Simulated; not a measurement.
# Geometry relaxation of Ba₂YCu₄O₈ (part 1 of 2)

The run: geometry relaxation of Ba₂YCu₄O₈ (Cmmm, 15 atoms in the cell). Method and program: DFT, PBE, plane-wave PAW, default files, scalar-relativistic, no spin polarisation.

The structure derives from a Materials Project entry. It belongs to a series of runs on one base structure; here: ions relaxed at fixed cell.

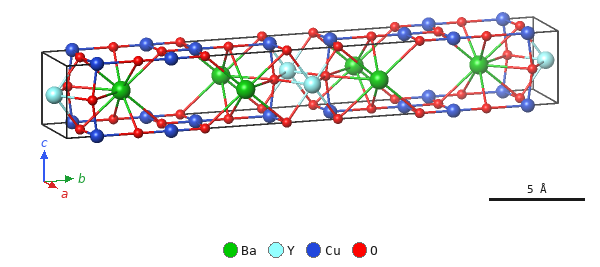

Fig. 1: The input geometry (ball-and-stick view of the cell 2 times as large as that of the calculation, set on its symmetry axes, seen slightly off an axis).

Summary

| quantity | value |
| --- | --- |
| outcome | converged |
| space group (tolerance 0.01 Å) | Cmmm (65) |
| electrons treated | 155 |
| free energy | −46793.2267 eV |
| Fermi energy | 9.833 eV |
| pressure | −0.70 GPa |
| final volume | 208.60 Å³ |
| field gradient V_zz (10²¹ V/m²) | Ba 9.82, Ba 9.82, Y −1.56, Cu −5.72, Cu −5.72, Cu −6.23, Cu −6.23, O 11.62 (the first 8 of 15 sites) |
| largest force (length of the vector) at the end | 0.016 eV/Å |
| final cell | a = 13.889 Å, b = 13.889 Å, c = 3.890 Å, α = 90.00°, β = 90.00°, γ = 163.86° |
| hardware | 4 threads of Intel Xeon (Granite Rapids), 64 GiB of memory available, shared host |
| wall time | 4.4 min (CPU time 16 min) |
| peak memory | 4.3 GiB |

The program warns: the field gradients leave out spin–orbit coupling; the SCF threshold is looser than advised for the printed stress. The run has no spin polarisation, so a magnetic state may lie lower.

Input
```yaml
crystal:
  lattice:
    - [1.949802, -13.751889, 0.0]
    - [1.949802, 13.751889, 0.0]
    - [0.0, 0.0, 3.889922]
  atoms:
    - { symbol: Ba, position: [0.36427, 0.63573, 0.5] }
    - { symbol: Ba, position: [0.63573, 0.36427, 0.5] }
    - { symbol: "Y", position: [0.5, 0.5, 0.5] }
    - { symbol: Cu, position: [0.06155, 0.93845, 0.0] }
    - { symbol: Cu, position: [0.93845, 0.06155, 0.0] }
    - { symbol: Cu, position: [0.212652, 0.787348, 0.0] }
    - { symbol: Cu, position: [0.787348, 0.212652, 0.0] }
    - { symbol: O, position: [0.145409, 0.854591, 0.0] }
    - { symbol: O, position: [0.854591, 0.145409, 0.0] }
    - { symbol: O, position: [0.552094, 0.447906, 0.0] }
    - { symbol: O, position: [0.447906, 0.552094, 0.0] }
    - { symbol: O, position: [0.052278, 0.947722, 0.5] }
    - { symbol: O, position: [0.947722, 0.052278, 0.5] }
    - { symbol: O, position: [0.718481, 0.281519, 0.0] }
    - { symbol: O, position: [0.281519, 0.718481, 0.0] }
kpoints:
  mp_grid: { grid: [12, 12, 12] }
scf:
  occupations: { method: fermi_dirac, width: 0.05 }
hamiltonian:
  xc: pbe
  pseudopotentials: { kind: paw }
output:
  forces: true
  stress: true
  populations: true
  efg:
    quadrupole_moments_barn: { Ba: 0.236, Cu: -0.22, O: -0.02558 }
    contact_densities: true
relax:
  f_tol: 0.02
  max_steps: 60
```

Launch command:
```bash
dft run input.yaml --threads 4 --pin off --max-ram 8192MiB --backend cpu --events-out ev --progress --plain --runs-dir out
```

Log
```
Warning: output.stress: scf.convergence.dr2_threshold = 1e-7 eV (the SCF's general default) is looser than the 1.5e-9 eV advised for a printed stress (1e-10 eV for each atom of the cell: 15). What an SCF threshold leaves in a stress goes as its square root, and in the free energy as the threshold itself, and one threshold admits the most on a small cell: of the crystals measured, under no hybrid functional and no lock of the moments, on runs that ended without the residual-converged pass, on stresses that held no estimate of that error, the worst erred by over 100 MPa in a component at 1e-7 eV an atom and by under 5 at 1e-10. Every solve of this run answers to scf.convergence.dr2_threshold, and the tensor of one is reported: a single SCF on the reported geometry and on this run's grids (its basis.xc_grid and basis.ecutrho_ratio typed), with scf.convergence.dr2_threshold at 1.5e-9 eV or tighter, prints it and tightens no other solve. Else set scf.convergence.dr2_threshold to 1.5e-9 eV or tighter. The threshold is an SCF's pass mark: one that does not reach it within its budget of iterations ends unconverged, or closes short of it on a stop that the run arms, and scf.convergence.dr2_threshold's page says what that costs each kind of run
basis.fft_grid_basis auto: the FFT boxes are laid along the combinations [[1, 1, 0], [0, 1, 0], [0, 0, 1]] of the cell's own vectors, 3.900, 13.889 and 3.890 Å long. The dense box has 27×96×27 points. Along the cell's own vectors, as sized, it would have 96×96×27, 3.56 times as many. Of the 8 symmetry operations that the crystal satisfies within crystal.symmetry.tolerance (time reversal apart; of a slab, those that keep its plane) the dense box along the cell's own vectors carries 8, and the one as laid loses 4 of those. basis.fft_grid_basis: typed keeps the cell's own vectors: state it where this run's energies or levels are differenced outside the engine with another run's, or held beside a run that keeps those vectors.
Y, Ba: output.efg is read without spin–orbit coupling, which moves field gradients at and beside such atoms by some per cent and up to a factor of two; PAW files take it under magnetization.noncollinear and magnetization.spin_orbit
Engine: dft, x86_64-unknown-linux-gnu
Pseudopotentials: kind: paw
Pseudopotential: Ba, paw, valence charge 10, recommended cutoff 420 eV (normal), Ba.paw
Pseudopotential: Y, paw, valence charge 11, recommended cutoff 420 eV (normal), Y.paw
Pseudopotential: Cu, paw, valence charge 19, recommended cutoff 420 eV (normal), Cu.paw
Pseudopotential: O, paw, valence charge 6, recommended cutoff 420 eV (normal), O.paw
Functional definition: PBE
  parameter kappa = 0.804
  parameter beta = 0.06672455060314922
  exchange = pbe_x(kappa = kappa, mu = beta*pi^2/3)
  correlation = pbe_c(beta = beta)
Crystal: 15 atoms, lattice volume = 208.605 Å³
Basis set: ecut = 420 eV, 4099 PW (Γ), FFT grids on a1+a2, a2, a3, exchange–correlation on 54×192×54 points (8 copies of the dense FFT grid, shifted against one another)
Bands: 93, of which v1, the nominal top of the filled ones, is band 78 counted from 1 (77 counted from 0)
Symmetry: 8 space group operations
Space group: Cmmm (ITA 65), of the structure as read, at distance tolerance 5.9e-5 Å
k-points: 301 of 1728
Non-local potential: Ba, projectors of the file, l = 0: 3, l = 1: 2, l = 2: 2, l = 3: 2
Non-local potential: Y, projectors of the file, l = 0: 3, l = 1: 2, l = 2: 2, l = 3: 1
Non-local potential: Cu, projectors of the file, l = 0: 3, l = 1: 2, l = 2: 3, l = 3: 1
Non-local potential: O, projectors of the file, l = 0: 2, l = 1: 2, l = 2: 1
PAW form: soft (Blöchl's): semilocal exchange-correlation on the pseudo side does not see the compensation charge
PAW one-centre angular grid: Ba, 194 points (default); XC on 64 Gauss nodes
PAW one-centre angular grid: Y, 590 points (default); XC on 64 Gauss nodes
PAW one-centre angular grid: Cu, 590 points (default); XC on 64 Gauss nodes
PAW one-centre angular grid: O, 110 points (default); XC on 64 Gauss nodes
Initial density: superposition of atomic densities (neutral atoms: chi_scale 0, normalization atom), corrected by the library's trained network
Initial wavefunctions: pseudopotential atomic-orbital guess
Functional: x = pbe(κ = 0.804, μ = 0.2195149727645171), c = pbe(β = 0.06672455060314922)
SCF iter   1: F=—  HF=-46793.224364 eV  |F-HF|=—  |Δ(HF+E_count)|=         —  Δρ=2.60e-3  dr2=1.03e-2  ethr=1.77e-3  ⟨swp⟩=5.3  Hψ=115246  notcnv=0  defer=998
preconditioner: auto → LDOS  [metal: Δε(μ)=0.013 eV  Ē_g=12.115 eV  σ=0.050 eV  W_gap=0.06  n_scr=68 (ndim 8)  ℏωp=28.3 eV  f_vac=0.059  D(μ)=3.49/eV (n_scr^D=16)  β→1.0]
SCF iter   2: F=—  HF=-46793.226741 eV  |F-HF|=—  |Δ(HF+E_count)|=   2.38e-3  Δρ=1.37e-3  dr2=2.73e-3  ethr=6.65e-6  ⟨swp⟩=2.6  Hψ=57532  notcnv=0  defer=2334
SCF iter   3: F=—  HF=-46793.226727 eV  |F-HF|=—  |Δ(HF+E_count)|=   1.48e-5  Δρ=1.25e-3  dr2=2.51e-3  ethr=1.76e-6  ⟨swp⟩=2.1  Hψ=49525  notcnv=0  defer=2334
SCF iter   4: F=—  HF=-46793.226292 eV  |F-HF|=—  |Δ(HF+E_count)|=   4.35e-4  Δρ=4.23e-4  dr2=3.66e-4  ethr=1.62e-6  ⟨swp⟩=2.0  Hψ=41715  notcnv=0  defer=2334
SCF iter   5: F=—  HF=-46793.226246 eV  |F-HF|=—  |Δ(HF+E_count)|=   4.62e-5  Δρ=1.39e-4  dr2=3.04e-5  ethr=2.36e-7  ⟨swp⟩=2.0  Hψ=45474  notcnv=0  defer=2334
SCF iter   6: F=-46793.226240 eV  HF=-46793.226244 eV  |F-HF|=3.48e-6  |Δ(HF+E_count)|=   1.74e-6  Δρ=4.92e-5  dr2=4.49e-6  ethr=6.45e-9  ⟨swp⟩=5.8  Hψ=103435  notcnv=0
SCF 1 converged in 6 iterations: F = -46793.226240 eV  dr2 = 4.49e-6
  greatest PAW one-centre occupation: 1.000 electrons in one spin orbital (limit 2), on the Cu atom at site 4 (counted from 0), in its partial waves of l = 0
relax step   1: F+E_penalty+E_count = -46793.22624046 eV  Δ(F+E_penalty+E_count) = +0.000e0 eV  max|allowed force component| = 3.339e-2 eV/Å  Δτ_max = 0.0000 Å  (6 SCF iters, dr2 threshold 1.00e-5 eV, accepted)
Initial density: handed on by an earlier stage of this run
Initial wavefunctions: those handed on with the density
iter 1 solved again at ethr=1.24e-4 eV; its pass at ethr=3.10e-3 eV (dr2=1.92e-1 eV) is discarded
SCF iter   1: F=—  HF=-46793.235421 eV  |F-HF|=—  |Δ(HF+E_count)|=         —  Δρ=5.22e-3  dr2=1.93e-1  ethr=1.24e-4  ⟨swp⟩=1.1  Hψ=71482  notcnv=0  defer=2448
preconditioner: auto → LDOS  [metal: Δε(μ)=0.036 eV  Ē_g=12.108 eV  σ=0.050 eV  W_gap=0.17  n_scr=68 (ndim 8)  ℏωp=28.3 eV  f_vac=0.058  D(μ)=2.99/eV (n_scr^D=6)  β→1.0]
SCF iter   2: F=—  HF=-46793.229134 eV  |F-HF|=—  |Δ(HF+E_count)|=   6.29e-3  Δρ=3.27e-3  dr2=8.39e-2  ethr=1.24e-4  ⟨swp⟩=2.3  Hψ=42097  notcnv=0  defer=2448
SCF iter   3: F=—  HF=-46793.225491 eV  |F-HF|=—  |Δ(HF+E_count)|=   3.64e-3  Δρ=3.15e-4  dr2=4.13e-4  ethr=5.41e-5  ⟨swp⟩=2.0  Hψ=33740  notcnv=0  defer=2448
SCF iter   4: F=—  HF=-46793.225556 eV  |F-HF|=—  |Δ(HF+E_count)|=   6.57e-5  Δρ=3.43e-4  dr2=2.19e-4  ethr=2.66e-7  ⟨swp⟩=2.0  Hψ=49155  notcnv=0  defer=2448
SCF iter   5: F=—  HF=-46793.225541 eV  |F-HF|=—  |Δ(HF+E_count)|=   1.49e-5  Δρ=1.20e-4  dr2=3.84e-5  ethr=1.41e-7  ⟨swp⟩=2.0  Hψ=36405  notcnv=0  defer=2448
SCF iter   6: F=—  HF=-46793.225741 eV  |F-HF|=—  |Δ(HF+E_count)|=   2.00e-4  Δρ=3.02e-5  dr2=1.62e-6  ethr=2.48e-8  ⟨swp⟩=2.2  Hψ=42104  notcnv=0  defer=2448
SCF iter   7: F=—  HF=-46793.225742 eV  |F-HF|=—  |Δ(HF+E_count)|=   2.07e-7  Δρ=2.55e-5  dr2=1.37e-6  ethr=1.04e-9  ⟨swp⟩=2.0  Hψ=47305  notcnv=0  defer=2448
SCF iter   8: F=-46793.225741 eV  HF=-46793.225741 eV  |F-HF|=3.96e-8  |Δ(HF+E_count)|=   8.14e-8  Δρ=6.76e-6  dr2=6.16e-8  ethr=6.45e-11  ⟨swp⟩=4.6  Hψ=112632  notcnv=0
SCF 2 converged in 8 iterations: F = -46793.225741 eV  dr2 = 6.16e-8
relax step   2: F+E_penalty+E_count = -46793.22574144 eV  Δ(F+E_penalty+E_count) = +4.990e-4 eV  max|allowed force component| = 6.143e-2 eV/Å  Δτ_max = 0.0152 Å  (8 SCF iters, rejected (line search))
SCF iter   1: F=—  HF=-46793.233748 eV  |F-HF|=—  |Δ(HF+E_count)|=         —  Δρ=5.21e-3  dr2=1.85e-1  ethr=6.69e-4  ⟨swp⟩=3.7  Hψ=38225  notcnv=0  defer=2388
preconditioner: auto → LDOS  [metal: Δε(μ)=0.002 eV  Ē_g=12.106 eV  σ=0.050 eV  W_gap=0.01  n_scr=68 (ndim 8)  ℏωp=28.3 eV  f_vac=0.060  D(μ)=4.01/eV (n_scr^D=26)  β→1.0]
SCF iter   2: F=—  HF=-46793.225896 eV  |F-HF|=—  |Δ(HF+E_count)|=   7.85e-3  Δρ=1.16e-3  dr2=3.13e-3  ethr=1.19e-4  ⟨swp⟩=2.1  Hψ=33627  notcnv=0  defer=2445
SCF iter   3: F=—  HF=-46793.226776 eV  |F-HF|=—  |Δ(HF+E_count)|=   8.80e-4  Δρ=7.29e-4  dr2=1.39e-3  ethr=2.02e-6  ⟨swp⟩=2.0  Hψ=45057  notcnv=0  defer=2445
SCF iter   4: F=—  HF=-46793.226464 eV  |F-HF|=—  |Δ(HF+E_count)|=   3.12e-4  Δρ=4.34e-4  dr2=5.51e-4  ethr=8.95e-7  ⟨swp⟩=2.0  Hψ=48457  notcnv=0  defer=2445
SCF iter   5: F=—  HF=-46793.226447 eV  |F-HF|=—  |Δ(HF+E_count)|=   1.64e-5  Δρ=9.94e-5  dr2=2.28e-5  ethr=3.55e-7  ⟨swp⟩=1.5  Hψ=27333  notcnv=0  defer=2445
SCF iter   6: F=—  HF=-46793.226656 eV  |F-HF|=—  |Δ(HF+E_count)|=   2.09e-4  Δρ=3.15e-5  dr2=1.41e-6  ethr=1.47e-8  ⟨swp⟩=2.0  Hψ=47665  notcnv=0  defer=2445
SCF iter   7: F=—  HF=-46793.226658 eV  |F-HF|=—  |Δ(HF+E_count)|=   1.31e-6  Δρ=2.08e-5  dr2=7.69e-7  ethr=9.09e-10  ⟨swp⟩=2.0  Hψ=45549  notcnv=0  defer=2445
SCF iter   8: F=-46793.226658 eV  HF=-46793.226658 eV  |F-HF|=5.46e-9  |Δ(HF+E_count)|=   8.83e-8  Δρ=4.83e-6  dr2=3.29e-8  ethr=6.45e-11  ⟨swp⟩=4.5  Hψ=114845  notcnv=0
SCF 3 converged in 8 iterations: F = -46793.226658 eV  dr2 = 3.29e-8
relax step   3: F+E_penalty+E_count = -46793.22665771 eV  Δ(F+E_penalty+E_count) = -4.173e-4 eV  max|allowed force component| = 1.616e-2 eV/Å  Δτ_max = 0.0047 Å  (8 SCF iters, accepted)
```

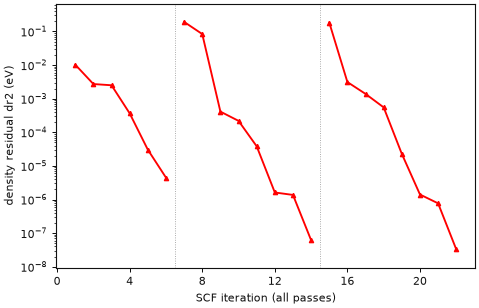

Fig. 2: Convergence of the self-consistent field: density residual dr2 against the SCF iteration. The dotted lines part the SCF passes of the relaxation: geometry steps, rejected trials and re-solves on a re-selected basis. The passes take 6, 8 and 8 iterations.

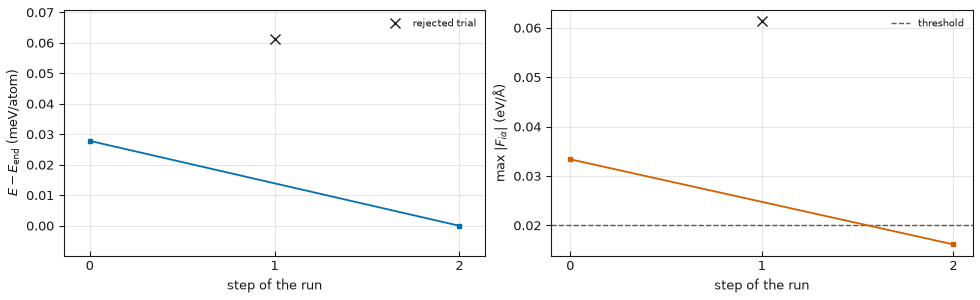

Fig. 3: Progress of the relaxation, step by step (the first geometry is step 0 here and step 1 in the log). The energy falls by next to nothing (0.0 meV per atom) in 2 geometry steps. Largest force component: 0.033 eV/Å at the start, 0.016 eV/Å at the end. The line search rejected the trial step at point 1 (counted from 0) and went back. The largest moves, 0.005 Å, are those of O10, O11, O12 and O13. Largest moves by element: O 0.005 Å, Cu 0.003 Å, Ba 0.002 Å. Y stays in place. The cell doesn't change. Among the contacts that change: Ba1–O11 3.012 → 3.018 Å, Cu4–O8 2.306 → 2.311 Å. The space group stays Cmmm (No. 65). (Atoms are counted from 1 in the order of the input.)

```
NSCF: frozen V_eff on 301 k-points
the band table was solved once a step of the walk had ended and its energy, with any forces and stress, was formed, with the checks that follow a solve (128099 applications of the Hamiltonian). They found nothing against the state; the energy, forces and stress were not computed again (output.eigenvalues in the input reference)
SCF converged after 8 iterations
Free energy (F): -46793.226658 eV
Harris-Foulkes:  -46793.226658 eV  (|F-HF|=5.46e-9)
Internal energy: -46793.196676 eV  (E = F + TS)
E sigma→0 (E₀):  -46793.211667 eV
Entropy (-TS):   -0.029981 eV (-1.999 meV/atom)
Fermi energy:    9.833188 eV
--- Per-component energies (eV) ---
  E_band       = -2005.233640
  E_kinetic    = 3227.416263
  E_local      = -26976.907198  (includes V_loc(G=0)·N_el)
  E_nonlocal   = 2097.657098
  E_hartree    = 11758.253322
  E_xc         = -1458.886773
  E_vxc        = -1686.877520  (∫ρ·V_xc dr)
  E_paw        = -21174.310556  (= ΣΔE_a)
  E_vpaw       = -2183.043725  (= ΣTr[D̂ρ^β])
  E_aug_tail   = 0.020896  (compensation charges beyond the density's cutoff)
  E_ewald      = -14266.439729
  E_smearing   = -0.029981  (= −TS)
  E_closure    = -0.000000  (closes the sum)
  Σ components = -46793.226658   (vs F -46793.226658, Δ=0.00e0)
--- Forces (eV/Å), atoms counted from 1 ---
  atom   1  Ba     0.00000000     0.00334599     0.00000000
  atom   2  Ba     0.00000000    -0.00334599     0.00000000
  atom   3  Y      0.00000000     0.00000000     0.00000000
  atom   4  Cu     0.00000000     0.00752256     0.00000000
  atom   5  Cu     0.00000000    -0.00752256     0.00000000
  atom   6  Cu     0.00000000    -0.00604806     0.00000000
  atom   7  Cu     0.00000000     0.00604806     0.00000000
  atom   8  O      0.00000000    -0.01615589     0.00000000
  atom   9  O      0.00000000     0.01615589     0.00000000
  atom  10  O      0.00000000    -0.00512143     0.00000000
  atom  11  O      0.00000000     0.00512143     0.00000000
  atom  12  O      0.00000000    -0.00608402     0.00000000
  atom  13  O      0.00000000     0.00608402     0.00000000
  atom  14  O      0.00000000    -0.00196880     0.00000000
  atom  15  O      0.00000000     0.00196880     0.00000000
  max |Σ_I F_I| component: 2.60e-18 eV/Å
--- Stress (GPa, compression-positive) ---
       -0.868915       0.000000       0.000000
        0.000000      -0.391020       0.000000
        0.000000       0.000000      -0.853826
  P = ⅓ Tr σ = -0.7046 GPa (-7.046 kbar)
```
